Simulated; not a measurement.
# Single-point calculation, with input and output: CH$_{3}$NS$_{2}$

CH$_{3}$NS$_{2}$, computed with RKS PBE-D4/def2-TZVPP.

The geometry comes from this level: PBE0-D4/def2-TZVP.

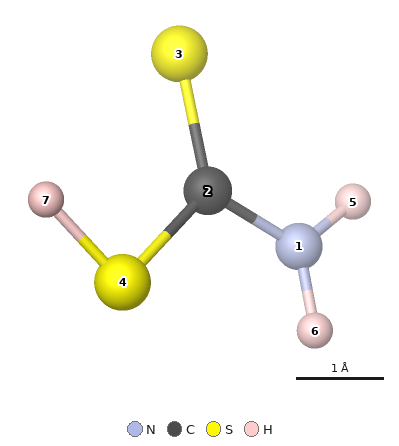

Figure 1. The structure (ball-and-stick view, seen at a tilt; atoms are numbered from 1 in the order of the input).

**Input file**
```yaml
crystal:
  periodic: [false, false, false]
  atoms:
    - {symbol: N, position_ang: [-0.826448, 0.546033, 0.566874]}
    - {symbol: C, position_ang: [0.194047, -0.198859, 0.118337]}
    - {symbol: S, position_ang: [1.069054, -1.212081, 1.065086]}
    - {symbol: S, position_ang: [0.479550, 0.042548, -1.605802]}
    - {symbol: H, position_ang: [-1.068730, 0.478729, 1.540326]}
    - {symbol: H, position_ang: [-1.351511, 1.161883, -0.029786]}
    - {symbol: H, position_ang: [1.504036, -0.818253, -1.655034]}
basis:
  gaussian: {orbitals: def2-TZVPP}
hamiltonian: {xc: pbe, dispersion: d4}
```

Command:
```bash
dft run in.yaml --threads 2 --pin off --events-out ev --progress --plain --max-ram 4352MiB
```

**What the program printed**
```
Functional definition: PBE
  name "PBE"
  cite "Perdew, Burke & Ernzerhof, Phys. Rev. Lett. 77, 3865 (1996) doi:10.1103/PhysRevLett.77.3865"
  parent pbe
  parameter kappa = 0.804
  parameter beta = 0.06672455060314922
  exchange = pbe_x(kappa = kappa, mu = beta*pi^2/3)
  correlation = pbe_c(beta = beta)
1080 factors; their error is unknown
mean field evaluation 1: about -24226.1304 eV, gradient 7.0e1 eV
mean field evaluation 2: about -24188.2276 eV, gradient 1.4e2 eV
mean field evaluation 4: about -24235.2195 eV, gradient 1.8e1 eV
mean field evaluation 8: about -24236.2220 eV, gradient 2.1e-1 eV
mean field evaluation 16: about -24236.2137 eV, gradient 2.3e-4 eV
mean field -24236.21373382 eV, -890.6644268220 hartree, gradient 3.0e-5 eV, S^2 0.000000; 0 other end points of the search recorded, 0 dependent functions left out
reference -24236.21376490 eV, -890.6644279643 hartree; 24, 24 occupied and 164, 164 virtual orbitals, 1080 factors
Total energy: -24236.39198455 eV, -890.6709774156 hartree
```

**Summary**

```tsv
quantity	value
outcome	converged
total energy	−24236.3920 eV
mean-field energy	−24236.2138 eV
dispersion energy	−0.1782 eV
SCF solution under orbital rotations	stable
hardware	2 threads of AMD EPYC, 23 GiB of memory available, shared host
wall time	1.7 s (CPU time 3.2 s)
peak memory	0.23 GiB
```
